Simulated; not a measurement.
## Preparing TiO2 (I4_1/amd) as a host crystal

Aim: the runs on the perfect crystal TiO2 (I4_1/amd) that a defect calculation needs first.

Main program and level: unnamed code; plane-wave PAW DFT, r2SCAN; relaxation of the host's cell and atoms; PAW set soft_1, in the first sound run; inputs show where later runs differ.

**Measured values to reproduce.**

“Preparation of hydrogen, fluorine and chlorine doped and co-doped titanium dioxide photocatalysts: a theoretical and experimental approach” (2021, pmc:7952686) quotes from earlier work for TiO2, anatase (single crystal, quoted from earlier work): lattice constant a (a = b, tetragonal cell) 3.782 Å [literature value quoted in the paper's theory part]; lattice constant c (c, tetragonal cell) 9.502 Å [literature value quoted in the paper's theory part].

“Olive Leaves as Biotemplates for Enhanced Solar-Light Harvesting by a Titania-Based Solid” (2020, pmc:7353264) reports for TiO2, anatase, by diffuse reflectance UV-Vis (commercial anatase powder, 20 nm crystallites): band gap (optical gap from modified Kubelka-Munk plot, exponent 1/2 (indirect)) 3.22 eV [commercial anatase powder, 20 nm crystallites; Tauc-type extrapolated optical gap …].

### Step 1. The structure

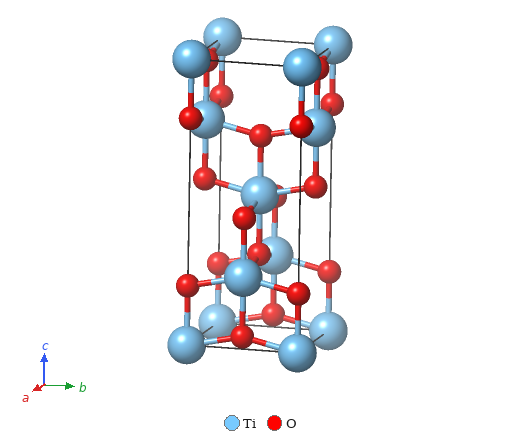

The cell as given, slightly off an axis (titanium blue, oxygen red). This picture shows the conventional cell, with its axes. Some periodic images of atoms are drawn too.

### Step 2. Host cell relaxation

Lattice and positions are set free, within the symmetry that the program keeps.

Input file cell/input.yaml:

```yaml
crystal:
  lattice:
    - [-1.8912698, 1.8912698, 4.8075108]
    - [1.8912698, -1.8912698, 4.8075108]
    - [1.8912698, 1.8912698, -4.8075108]
  atoms:
    - { symbol: Ti, position: [0.0, 0.0, 0.0] }
    - { symbol: Ti, position: [0.75, 0.25, 0.5] }
    - { symbol: O, position: [0.95715212, 0.45715212, 0.5] }
    - { symbol: O, position: [0.20715212, 0.20715212, 0.0] }
    - { symbol: O, position: [0.54284788, 0.04284788, 0.5] }
    - { symbol: O, position: [0.79284788, 0.79284788, 0.0] }
basis:
  ecutwfc: 500
  xc_grid: 2
hamiltonian:
  xc: r2scan
  pseudopotentials: { kind: paw, paw: { folder: soft_1 } }
kpoints:
  mp_grid: { grid: [10, 10, 10] }
scf:
  occupations: { method: fixed }
  max_iter: 100
relax:
  f_tol: 0.005
  max_steps: 60
  cell: {}
output:
  forces: true
  stress: true
checkpoint:
  write: "../cell.run"
  compress: false
  write_wavefunctions: false
  write_every: 100000
```

Launch:

```
$ dft run input.yaml --threads 32 --pin off --max-ram 56524MiB --backend cuda --events-out ev --progress --plain --runs-dir out --max-vram 78GiB
```

Numbers of over 12 decimals in the logs are rounded to 6 here.

The program printed:

```text
[...]
Engine: dft, aarch64-unknown-linux-gnu
[...]
Pseudopotential: Ti, paw, valence charge 12, recommended cutoff 500 eV (meta_gga), soft_1/Ti.paw
Pseudopotential: O, paw, valence charge 6, recommended cutoff 500 eV (meta_gga), soft_1/O.paw
Functional definition: r2SCAN
[...]
Crystal: 6 atoms, lattice volume = 68.784 Å³
Basis set: ecut = 500 eV, 1701 PW (Γ), FFT grids on a1+a3, a2+a3, a3, exchange–correlation on 60×60×90 points (8 copies of the dense FFT grid, shifted against one another)
Bands: 30, of which v1, the nominal top of the filled ones, is band 24 counted from 1 (23 counted from 0)
[...]
Space group: I41/amd (ITA 141), of the structure as read, at distance tolerance 4.1e-5 Å
k-points: 102 of 1000
[...]
Functional: x = r2scan, c = r2scan; τ floored in thin density (d = 2e-4 eV/Å³)
[...]
SCF 4 converged in 5 iterations: F = -7292.659339 eV  dr2 = 4.15e-12
relax step   4: F+E_penalty+E_count = -7292.65933929 eV  Δ(F+E_penalty+E_count) = +2.852e-4 eV  max|allowed force component| = 1.572e-3 eV/Å  Δτ_max = 0.0000 Å  P = +0.011 GPa  Ω = 68.434 Å³  stress o [...]
basis re-selected at this cell: Δ(F+E_penalty+E_count) = +2.852e-4 eV, ΔP = +0.002 GPa vs the last step (what re-selecting the basis moved, of the pressure what is left beyond the Pulay correction tha [...]
SCF converged after 5 iterations
Free energy (F): -7292.659339 eV
[...]
Fermi energy:    6.819322 eV
--- Per-component energies (eV) ---
[...]
--- Forces (eV/Å), atoms counted from 1 ---
[...]
--- Stress (GPa, compression-positive) ---
        0.037964       0.000000      -0.000000
        0.000000       0.037964      -0.000000
        0.000000       0.000000      -0.042601
  P = ⅓ Tr σ = 0.0111 GPa (0.111 kbar)
--- Band table (eV; the first three rows and the last of 102) ---
[...]
--- Relaxed structure (3 steps of the walk, 3 accepted, 1 SCFs on fresh bases) ---
[...]
```

Wall time 5.2 s (1 × NVIDIA GB200 with 32 threads of Arm Neoverse V2, shared host); peak memory 1 GiB; 17 s of CPU time.

The steps of the relaxation:

```
step  energy less that of the first step (eV)  largest force component (eV/Å)  pressure (GPa)  volume (Å³)
   1                                   0.0000                          0.0405           -1.14        68.78
   2                                  -0.0014                          0.0149           -0.33        68.54
   3                                  -0.0016                          0.0016            0.01        68.43
  4*                                  -0.0013                          0.0016            0.01        68.43
```

Relaxation steps marked * repeat the geometry before them on a plane-wave basis chosen anew for their cell, so energy and pressure can jump there.

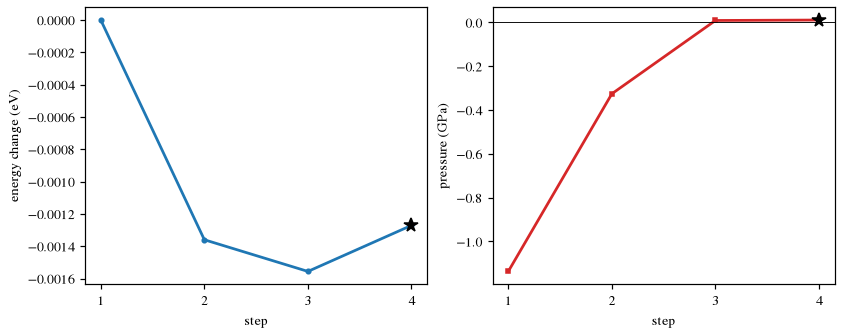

Energy and pressure along the relaxation. Stars mark steps on a basis chosen anew.

```
conventional cell, symmetrised  before  after  change
                         a (Å)   3.783  3.777  -0.1 %
                         b (Å)   3.783  3.777  -0.1 %
                         c (Å)   9.615  9.593  -0.2 %
              volume (Å³/atom)   11.46  11.41  -0.5 %
```

The relaxed structure:

```xyz
6
Lattice="-1.8886 1.8886 4.7965 1.8886 -1.8886 4.7965 1.8886 1.8886 -4.7965" Properties=species:S:1:pos:R:3 pbc="T T T"
Ti    0.0000    0.0000    0.0000
Ti    0.0000    1.8886    2.3983
O     0.0000    1.8886    4.3856
O     0.0000    0.0000    1.9873
O     0.0000    1.8886    0.4110
O     0.0000    0.0000    7.6058
```

Numbers from this step:

- pressure: 0.01111 GPa

The relaxation ends with a largest force component of 0.0016 eV/Å and a pressure of 0.01 GPa.

### Step 3. Dielectric tensors of the host

The response to a uniform electric field gives the electronic dielectric tensor.

This step: plane-wave PAW DFPT, PBEsol; dielectric tensors, Born charges and zone-centre modes of the host; PAW set soft_1.

Input file eps/input.yaml:

```yaml
crystal:
  lattice:
    - [-1.8886139071, 1.8886139071, 4.7965469208]
    - [1.8886139071, -1.8886139071, 4.7965469208]
    - [1.8886139071, 1.8886139071, -4.7965469208]
  atoms:
    - { symbol: Ti, position: [0.0, 0.0, 0.0] }
    - { symbol: Ti, position: [0.75, 0.25, 0.5] }
    - { symbol: O, position: [0.9571603797, 0.4571603797, 0.5] }
    - { symbol: O, position: [0.2071603797, 0.2071603797, 0.0] }
    - { symbol: O, position: [0.5428396203, 0.0428396203, 0.5] }
    - { symbol: O, position: [0.7928396203, 0.7928396203, 0.0] }
basis:
  ecutwfc: 420
hamiltonian:
  xc: pbesol
  pseudopotentials: { kind: paw, paw: { folder: soft_1 }, xc_functional: pbe }
kpoints:
  mp_grid: { grid: [9, 9, 9] }
scf:
  occupations: { method: fixed }
  max_iter: 100
phonons:
  method: dfpt
  dielectric: true
  rigid_motions: translations
```

The program printed:

```text
[...]
Crystal: 6 atoms, lattice volume = 68.434 Å³
Basis set: ecut = 420 eV, 1317 PW (Γ), exchange–correlation on 80×80×80 points (8 copies of the dense FFT grid, shifted against one another)
Bands: 30, of which v1, the nominal top of the filled ones, is band 24 counted from 1 (23 counted from 0)
[...]
k-points: 365 of 729 (irreducible under 1 space group operation, time reversal used)
[...]
SCF iter   1: F=—  HF=-7200.070294 eV  |F-HF|=—  |Δ(HF+E_count)|=         —  Δρ=5.36e-2  dr2=2.13e0  ethr=3.10e-3  ⟨swp⟩=4.1  Hψ=35877  notcnv=0  defer=763
[...]
SCF iter   2: F=—  HF=-7199.817006 eV  |F-HF|=—  |Δ(HF+E_count)|=   2.53e-1  Δρ=4.31e-2  dr2=8.65e-1  ethr=3.10e-3  ⟨swp⟩=2.0  Hψ=20944  notcnv=0  defer=734
[...]
SCF iter  10: F=-7199.750091 eV  HF=-7199.750091 eV  |F-HF|=9.09e-12  |Δ(HF+E_count)|=   1.81e-9  Δρ=3.41e-7  dr2=4.62e-11  ethr=1.00e-12  ⟨swp⟩=10.4  Hψ=71048  notcnv=0
SCF 1 converged in 10 iterations: F = -7199.750091 eV  dr2 = 4.62e-11
[...]
SCF 1 converged in 4 iterations: F = -7199.733379 eV  dr2 = 5.93e-8
[...]
SCF converged after 10 iterations
[...]
--- Phonons (Γ-DFPT): 5 representative perturbations + reference (Σ response iterations 29) ---
  k mesh reduced under 1 symmetry operation, with k and −k counted as one. Each operation leaves every solved perturbation unchanged. A smaller set is not considered because the run solves the response to a homogeneous field
  ASR residual: 1.648e-4 → 0.000e0 eV/Å²; symmetrization residual: 3.228e-10 eV/Å²
  ASR residual per site (eV/Å²): 1.65e-4 1.65e-4 1.27e-4 1.27e-4 1.27e-4 1.27e-4
  Γ frequencies (cm⁻¹): 0.00 0.00 0.00 127.71 127.71 172.10 172.10 223.19 223.19 321.15 368.24 408.82 408.82 484.96 506.99 532.79 610.92 610.92
  ε∞ (high-frequency dielectric tensor):
        6.863646     0.000000    -0.000000
        0.000000     6.863646    -0.000000
       -0.000000    -0.000000     6.300011
  ε⁰ (static dielectric tensor: ions relaxed, cell fixed):
       65.678789     0.000000    -0.000000
        0.000000    65.678789    -0.000000
       -0.000000    -0.000000    30.221433
  ε⁰ − ε∞ (ionic part):
       58.815143     0.000000    -0.000000
        0.000000    58.815143    -0.000000
       -0.000000    -0.000000    23.921423
  softest optical mode at Γ: 127.71 cm⁻¹; the repairs (sum rule, projections) moved no ω² at Γ by more than (1.47 cm⁻¹)²
  Born effective charges Z* (e; rows j = field, columns β = displacement):
    site 0:
         6.54303    0.00000    0.00000
         0.00000    6.54303    0.00000
         0.00000   -0.00000    5.73606
    site 1:
         6.54303   -0.00000   -0.00000
        -0.00000    6.54303    0.00000
         0.00000    0.00000    5.73606
    site 2:
        -5.43404   -0.00000   -0.00000
         0.00000   -1.10899   -0.00000
         0.00000    0.00000   -2.86803
    site 3:
        -1.10899    0.00000   -0.00000
         0.00000   -5.43404   -0.00000
        -0.00000    0.00000   -2.86803
    site 4:
        -1.10899    0.00000    0.00000
         0.00000   -5.43404   -0.00000
        -0.00000   -0.00000   -2.86803
    site 5:
        -5.43404   -0.00000   -0.00000
         0.00000   -1.10899    0.00000
         0.00000   -0.00000   -2.86803
  Z* charge neutrality: 5.664e-3 e pre-enforcement
  solved inside a basis spanned on kpoints, on 10×10×10 k-points, its susceptibility summed on 10×10×14: ε∞ is read to err by 2.2e-2, Z* by 2.4e-2 e (field_mesh: kpoints solves on kpoints); Z* is corrected for what the basis lacks
  optical modes at Γ without the LO–TO term, one row a degenerate level:
      ω (cm⁻¹)  modes    IR ((D/Å)²/amu)
        127.71      2             0.0000
        172.10      2             0.0000
        223.19      2           157.4636
        321.15      1            79.1621
        368.24      1             0.0000
        408.82      2           102.4900
        484.96      1             0.0000
        506.99      1             0.0000
        532.79      1             0.0000
        610.92      2             0.0000
  optical modes at Γ + LO–TO along q̂ = [1.0000, 0.0000, 0.0000]:
      ω (cm⁻¹)  modes    IR ((D/Å)²/amu)
        127.71      2             0.0000
        172.10      2             0.0000
        223.19      1            78.7318
[...]
optical modes at Γ + LO–TO along q̂ = [0.0000, 1.0000, 0.0000]:
      ω (cm⁻¹)  modes    IR ((D/Å)²/amu)
[...]
610.92      2             0.0000
        831.88      1           128.6800
  optical modes at Γ + LO–TO along q̂ = [0.0000, 0.0000, 1.0000]:
      ω (cm⁻¹)  modes    IR ((D/Å)²/amu)
        127.71      2             0.0000
        172.10      2             0.0000
        223.19      2           157.4636
        368.24      1             0.0000
        408.82      2           102.4900
        484.96      1             0.0000
        506.99      1             0.0000
        532.79      1             0.0000
        610.92      2             0.0000
        703.39      1            79.1621
[...]
```

Wall time 22 s (1 × NVIDIA GB200 with 32 threads); peak memory 3.6 GiB; 3.4 min of CPU time.

Electronic dielectric tensor:

```
6.86 0.00 0.00
0.00 6.86 0.00
0.00 0.00 6.30
```

Static dielectric tensor:

```
65.68  0.00  0.00
 0.00 65.68  0.00
 0.00  0.00 30.22
```

The principal values of the electronic dielectric tensor are 6.30, 6.86 and 6.86. The principal values of the static dielectric tensor are 30.22, 65.68 and 65.68.

### Step 4. Primitive cell on a dense mesh

A dense mesh gives the host's converged energy, against which the supercell's sampling is tested.

This step: plane-wave PAW DFT, r2SCAN; single point of the host's primitive cell on a dense mesh; PAW set soft_1.

Input file dense/input.yaml:

```yaml
crystal:
  lattice:
    - [-1.8886139071, 1.8886139071, 4.7965469208]
    - [1.8886139071, -1.8886139071, 4.7965469208]
    - [1.8886139071, 1.8886139071, -4.7965469208]
  atoms:
    - { symbol: Ti, position: [0.0, 0.0, 0.0] }
    - { symbol: Ti, position: [0.75, 0.25, 0.5] }
    - { symbol: O, position: [0.9571603797, 0.4571603797, 0.5] }
    - { symbol: O, position: [0.2071603797, 0.2071603797, 0.0] }
    - { symbol: O, position: [0.5428396203, 0.0428396203, 0.5] }
    - { symbol: O, position: [0.7928396203, 0.7928396203, 0.0] }
basis:
  ecutwfc: 500
  xc_grid: 2
hamiltonian:
  xc: r2scan
  pseudopotentials: { kind: paw, paw: { folder: soft_1 } }
kpoints:
  mp_grid: { grid: [10, 10, 10] }
scf:
  occupations: { method: fermi_dirac, width: 0.01 }
  max_iter: 80
```

The program printed:

```text
[...]
Crystal: 6 atoms, lattice volume = 68.434 Å³
Basis set: ecut = 500 eV, 1693 PW (Γ), FFT grids on a1+a3, a2+a3, a3, exchange–correlation on 60×60×90 points (8 copies of the dense FFT grid, shifted against one another)
Bands: 30, of which v1, the nominal top of the filled ones, is band 24 counted from 1 (23 counted from 0)
[...]
k-points: 102 of 1000
[...]
SCF iter   2: F=—  HF=-7293.200930 eV  |F-HF|=—  |Δ(HF+E_count)|=   3.98e-1  Δρ=8.60e-2  dr2=4.23e0  dr2_τ=5.18e-1  ethr=3.10e-3  ⟨swp⟩=3.1  Hψ=6585  notcnv=0  defer=204
[...]
automatic band count: iteration 4 solves 28 bands in place of 30: the levels show a gap, and the empty bands left out lie too high to hold charge; the band table lists the bands solved (type scf.n_ext [...]
[...]
SCF iter   7: F=—  HF=-7292.659340 eV  |F-HF|=—  |Δ(HF+E_count)|=   1.65e-4  Δρ=6.51e-5  dr2=2.07e-6  dr2_τ=1.41e-7  ethr=8.46e-8  ⟨swp⟩=2.0  Hψ=3831  notcnv=0
SCF iter   8: F=-7292.659339 eV  HF=-7292.659339 eV  |F-HF|=4.11e-9  |Δ(HF+E_count)|=   2.54e-7  Δρ=6.29e-6  dr2=1.33e-8  dr2_τ=2.66e-9  ethr=2.08e-10  ⟨swp⟩=1.1  Hψ=9158  notcnv=0
SCF 1 converged in 8 iterations: F = -7292.659339 eV  dr2 = 1.33e-8
[...]
SCF converged after 8 iterations
Free energy (F): -7292.659339 eV
[...]
Fermi energy:    8.101250 eV
[...]
```

The job ended after 1.7 s (1 × NVIDIA GB200 with 32 threads; peak memory 1 GiB; 3.5 s of CPU time).

### Step 5. Self-consistent run

This step: plane-wave PAW DFT, r2SCAN; single point of the defect-free supercell, a test of its k-points; PAW set soft_1.

System of this step: TiO2 (I4_1/amd). The cell holds 96 atoms: 32 Ti and 64 O. Cell: a = 10.684 Å, b = 10.684 Å, c = 9.593 Å, α = 90.0°, β = 90.0°, γ = 90.0°.

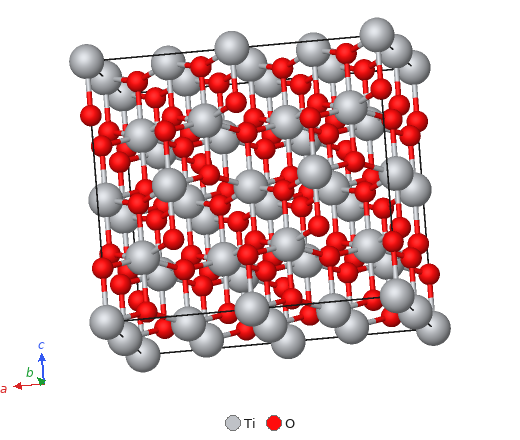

The cell of this step (titanium light grey, oxygen red). Some periodic images of atoms are drawn too.

Input file pristine.sampling/input.yaml:

```yaml
crystal:
  lattice:
    - [7.5544556283, 7.5544556283, 0.0]
    - [-7.5544556283, 7.5544556283, 0.0]
    - [0.0, 0.0, 9.5930938415]
  atoms:
    - { symbol: Ti, position: [0.0, 0.0, 0.0] }
    - { symbol: Ti, position: [0.0, 0.25, 0.5] }
    - { symbol: Ti, position: [0.25, 0.0, 0.5] }
    - { symbol: Ti, position: [0.25, 0.25, 0.0] }
    - { symbol: Ti, position: [0.125, 0.125, 0.25] }
    - { symbol: Ti, position: [0.125, 0.375, 0.75] }
    - { symbol: Ti, position: [0.375, 0.125, 0.75] }
    - { symbol: Ti, position: [0.375, 0.375, 0.25] }
    - { symbol: O, position: [0.125, 0.125, 0.4571603797] }
    - { symbol: O, position: [0.125, 0.375, 0.9571603797] }
    - { symbol: O, position: [0.375, 0.125, 0.9571603797] }
    - { symbol: O, position: [0.375, 0.375, 0.4571603797] }
    - { symbol: O, position: [0.0, 0.0, 0.2071603797] }
    - { symbol: O, position: [0.0, 0.25, 0.7071603797] }
    - { symbol: O, position: [0.25, 0.0, 0.7071603797] }
    - { symbol: O, position: [0.25, 0.25, 0.2071603797] }
    - { symbol: O, position: [0.125, 0.125, 0.0428396203] }
    - { symbol: O, position: [0.125, 0.375, 0.5428396203] }
    - { symbol: O, position: [0.375, 0.125, 0.5428396203] }
    - { symbol: O, position: [0.375, 0.375, 0.0428396203] }
    - { symbol: O, position: [0.0, 0.0, 0.7928396203] }
    - { symbol: O, position: [0.0, 0.25, 0.2928396203] }
    - { symbol: O, position: [0.25, 0.0, 0.2928396203] }
    - { symbol: O, position: [0.25, 0.25, 0.7928396203] }
    - { symbol: Ti, position: [0.0, 0.5, 0.0] }
    - { symbol: Ti, position: [0.0, 0.75, 0.5] }
    - { symbol: Ti, position: [0.25, 0.5, 0.5] }
    - { symbol: Ti, position: [0.25, 0.75, 0.0] }
    - { symbol: Ti, position: [0.125, 0.625, 0.25] }
    - { symbol: Ti, position: [0.125, 0.875, 0.75] }
[... 60 atom lines left out ...]
    - { symbol: O, position: [0.875, 0.625, 0.5428396203] }
    - { symbol: O, position: [0.875, 0.875, 0.0428396203] }
    - { symbol: O, position: [0.5, 0.5, 0.7928396203] }
    - { symbol: O, position: [0.5, 0.75, 0.2928396203] }
    - { symbol: O, position: [0.75, 0.5, 0.2928396203] }
    - { symbol: O, position: [0.75, 0.75, 0.7928396203] }
basis:
  ecutwfc: 500
  xc_grid: 2
hamiltonian:
  xc: r2scan
  pseudopotentials: { kind: paw, paw: { folder: soft_1 } }
kpoints:
  mp_grid: { grid: [1, 1, 1], shift: [0.25, 0.25, 0.25] }
scf:
  occupations: { method: fermi_dirac, width: 0.01 }
  max_iter: 80
```

The program printed:

```text
[...]
Crystal: 96 atoms, lattice volume = 1094.952 Å³
Basis set: ecut = 500 eV, 27819 PW (Γ), exchange–correlation on 160×160×144 points (8 copies of the dense FFT grid, shifted against one another)
Bands: 480, of which v1, the nominal top of the filled ones, is band 384 counted from 1 (383 counted from 0)
[...]
k-points: 1
[...]
SCF iter   2: F=—  HF=-116681.610613 eV  |F-HF|=—  |Δ(HF+E_count)|=    3.26e0  Δρ=4.12e-2  dr2=1.44e1  dr2_τ=2.74e0  ethr=3.10e-3  ⟨swp⟩=2.0  Hψ=812  notcnv=0  defer=92
[...]
SCF iter   8: F=—  HF=-116682.550105 eV  |F-HF|=—  |Δ(HF+E_count)|=   4.80e-3  Δρ=4.41e-5  dr2=1.64e-5  dr2_τ=1.75e-6  ethr=8.46e-8  ⟨swp⟩=2.0  Hψ=647  notcnv=0  defer=53
SCF iter   9: F=-116682.550112 eV  HF=-116682.550112 eV  |F-HF|=3.57e-7  |Δ(HF+E_count)|=   7.00e-6  Δρ=6.58e-6  dr2=4.51e-7  dr2_τ=1.99e-8  ethr=1.30e-10  ⟨swp⟩=2.0  Hψ=1127  notcnv=0
SCF 1 converged in 9 iterations: F = -116682.550112 eV  dr2 = 4.51e-7
[...]
SCF converged after 9 iterations
Free energy (F): -116682.550112 eV
[...]
Fermi energy:    8.218737 eV
[...]
```

Run time: 2.2 s. Hardware: 1 × NVIDIA GB200 with 32 threads; peak memory 1.5 GiB; 3.9 s of CPU time.

Numbers from this step:

```
energy over dense mesh : -7.12e-6 eV/atom
```

(Continued in part 2 of 2.)

[Logs are printed without paths, hosts, clocks, repeated set-up lines and the standing remarks that a program may print on its own settings, such as how far it seeks lower states.]

[Hosts, paths, dates, database ids (printed as entryN), source tags and the programs' standing remarks are cut or masked in the printed files.]

[Runs of the host that timed out are not shown.]

[For some hosts the program warned that the k-mesh of the response run may be too coarse for force constants and the static dielectric constant; such warnings are not always shown.]
